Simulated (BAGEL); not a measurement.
# CH2S (methanethial) at B3LYP/def2-TZVPP (density fitting with cc-pvqz-jkfit)

Aim: the energy change on altering one bond length of CH2S (methanethial) at B3LYP/def2-TZVPP (density fitting with cc-pvqz-jkfit), from 2 runs. 

Program for the calculation: BAGEL 1.2.2.

**The experiment to reproduce.**

From NIST CCCBDB, for the gas: dipole moment 1.65 D.

The runs below are set against these values where they give the same quantity.

### 1 The structure to begin with

CH2S: 4 atoms, total charge 0, spin state singlet. As SMILES, `C=S`. The shape is that of a PBE0-D4/def2-TZVP optimisation.

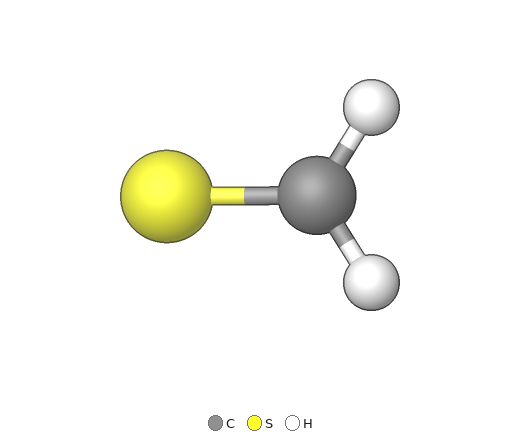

Viewed from a chosen angle; carbon grey, sulfur yellow, hydrogen white.

### 2 A single-point energy at B3LYP/def2-TZVPP (density fitting with cc-pvqz-jkfit)

File calc.json:

```json
{ "bagel" : [

{
  "title" : "molecule",
  "basis" : "tzvpp",
  "df_basis" : "cc-pvqz-jkfit",
  "angstrom" : true,
  "geometry" : [
    { "atom" : "C", "xyz" : [      -0.096100,      -0.033540,      -0.040190 ] },
    { "atom" : "S", "xyz" : [       1.308390,       0.456540,       0.547110 ] },
    { "atom" : "H", "xyz" : [      -0.972060,      -0.177290,       0.593080 ] },
    { "atom" : "H", "xyz" : [      -0.240220,      -0.245710,      -1.100000 ] }
  ]
},

{
  "title" : "ks",
  "xc_func" : "b3lyp"
},

{
  "title" : "print",
  "file" : "orbitals.molden",
  "orbitals" : true
}

]}
```

On the command line:

```console
$ BAGEL_NUM_THREADS=1 BAGEL calc.json > calc.out
```

The program printed:

```text
* using 1 threads per process

  ===============================================================
  ===============================================================

  *** Geometry ***

  { "atom" : "C", "xyz" : [     -0.181603,     -0.063381,     -0.075948 ] },
  { "atom" : "S", "xyz" : [      2.472499,      0.862736,      1.033888 ] },
  { "atom" : "H", "xyz" : [     -1.836927,     -0.335030,      1.120759 ] },
  { "atom" : "H", "xyz" : [     -0.453950,     -0.464325,     -2.078699 ] },

  Number of auxiliary basis functions:      356

  Since a DF basis is specified, we compute 2- and 3-index integrals:
    o Being stored without compression. Storage requirement is 0.029 GB

  Number of basis functions:      101
  Number of electrons      :       24

    * METHOD: MOLECULE                             0.11

  *** Kohn-Sham DFT ***

    * Removing 5371 points whose weight is below 1.00e-10
    * Grid points: 54253

  === Nuclear Repulsion ===
    45.0283018810

       - DIIS with orbital gradients will be used.

  === KS iteration (b3lyp / tzvpp) ===
      0       -332.62988896          0.33931803           0.16
      1       -281.05527615          0.22719582           0.16
      2       -294.68042785          0.37832959           0.16
      3       -399.16289119          0.22776841           0.16
      4       -415.84791440          0.18534256           0.16
      5       -418.96992587          0.20177789           0.19
      6       -419.68382742          0.20410943           0.17
      7       -420.18281424          0.17709171           0.18
      8       -436.75955104          0.04726709           0.18
      9       -437.29070657          0.02820014           0.17
     10       -437.49002229          0.00844870           0.18
     11       -437.50996971          0.00136383           0.17
     12       -437.51082581          0.00011965           0.17
     13       -437.51082852          0.00006763           0.17
     14       -437.51083005          0.00000761           0.17
     15       -437.51083007          0.00000189           0.18
     16       -437.51083007          0.00000018           0.18
     17       -437.51083007          0.00000007           0.16
     18       -437.51083007          0.00000002           0.17
     19       -437.51083007          0.00000000           0.17
    * SCF iteration converged.

    * Permanent dipole moment:
           (    0.581661,     0.202951,     0.243222) a.u.

    * METHOD: KS                                   3.61

    * METHOD: PRINT                                0.02

  ===============================================================
```

It took 3.9 s on 1 thread of Arm Neoverse V2, shared host; peak memory 0.28 GiB.

### 3 The distorted shape at the same level

File dft.json:

```json
{ "bagel" : [

{
  "title" : "molecule",
  "basis" : "tzvpp",
  "df_basis" : "cc-pvqz-jkfit",
  "angstrom" : true,
  "geometry" : [
    { "atom" : "C", "xyz" : [   -0.074478,   -0.001708,    0.118814 ] },
    { "atom" : "S", "xyz" : [    1.330012,    0.488372,    0.706114 ] },
    { "atom" : "H", "xyz" : [   -0.950438,   -0.145458,    0.752084 ] },
    { "atom" : "H", "xyz" : [   -0.240220,   -0.245710,   -1.100000 ] }
  ]
},
{ "title" : "ks", "xc_func" : "b3lyp" },
{ "title" : "print", "file" : "orbitals.molden", "orbitals" : true }

]}
```

On the command line:

```console
$ BAGEL_NUM_THREADS=1 BAGEL dft.json > dft.out
```

The program printed:

```text
* using 1 threads per process

  ===============================================================
  ===============================================================

  *** Geometry ***

  { "atom" : "C", "xyz" : [     -0.140743,     -0.003228,      0.224526 ] },
  { "atom" : "S", "xyz" : [      2.513358,      0.922889,      1.334362 ] },
  { "atom" : "H", "xyz" : [     -1.796068,     -0.274876,      1.421233 ] },
  { "atom" : "H", "xyz" : [     -0.453950,     -0.464325,     -2.078699 ] },

  Number of auxiliary basis functions:      356

  Since a DF basis is specified, we compute 2- and 3-index integrals:
    o Being stored without compression. Storage requirement is 0.029 GB

  Number of basis functions:      101
  Number of electrons      :       24

    * METHOD: MOLECULE                             0.11

  *** Kohn-Sham DFT ***

    * Removing 5189 points whose weight is below 1.00e-10
    * Grid points: 54435

  === Nuclear Repulsion ===
    44.4339154606

       - DIIS with orbital gradients will be used.

  === KS iteration (b3lyp / tzvpp) ===
      0       -333.24209006          0.33663160           0.15
      1       -281.84232589          0.21874807           0.15
      2       -294.96819256          0.37811115           0.15
      3       -397.30578431          0.23222631           0.15
      4       -413.35300211          0.19129169           0.15
      5       -416.86057427          0.20047205           0.15
      6       -416.76906268          0.20043751           0.16
      7       -420.24054257          0.17652938           0.16
      8       -436.37367329          0.05516183           0.16
      9       -437.14618594          0.03475888           0.15
     10       -437.47300147          0.00936326           0.16
     11       -437.49744867          0.00157205           0.16
     12       -437.49863118          0.00015179           0.16
     13       -437.49863866          0.00007326           0.16
     14       -437.49864035          0.00001919           0.16
     15       -437.49864046          0.00000132           0.16
     16       -437.49864046          0.00000034           0.16
     17       -437.49864046          0.00000016           0.16
     18       -437.49864046          0.00000004           0.16
     19       -437.49864046          0.00000001           0.16
     20       -437.49864046          0.00000000           0.16
    * SCF iteration converged.

    * Permanent dipole moment:
           (    0.548599,     0.186032,     0.196145) a.u.

    * METHOD: KS                                   3.46

    * METHOD: PRINT                                0.02

  ===============================================================
```

Run time: 3.9 s. Hardware: 1 thread of Arm Neoverse V2, shared host; peak memory 0.28 GiB.

### 4 What came out

Level: B3LYP/def2-TZVPP (density fitting with cc-pvqz-jkfit).

```
                                                         quantity          value
                                        first shape: total energy  -437.51083 Eh
                                       first shape: dipole moment         1.68 D
                                         first shape: HOMO energy       -6.45 eV
                                         first shape: LUMO energy       -2.74 eV
                                       first shape: HOMO–LUMO gap        3.72 eV
                                    distorted shape: total energy  -437.49864 Eh
                                   distorted shape: dipole moment         1.55 D
                                     distorted shape: HOMO energy       -6.48 eV
                                     distorted shape: LUMO energy       -2.74 eV
                                   distorted shape: HOMO–LUMO gap        3.74 eV
energy change with the C1–H4 bond stretched from 1.090 to 1.254 Å       0.332 eV
```

What this shows: With the C1–H4 bond stretched from 1.090 to 1.254 Å the energy rises by 0.33 eV (7.6 kcal/mol). The first shape isn't relaxed at this level, so the change isn't measured from a minimum. Experiment gives 1.65 D for the dipole moment (NIST CCCBDB), so the computed value is 0.03 D (2.0 %) too high.
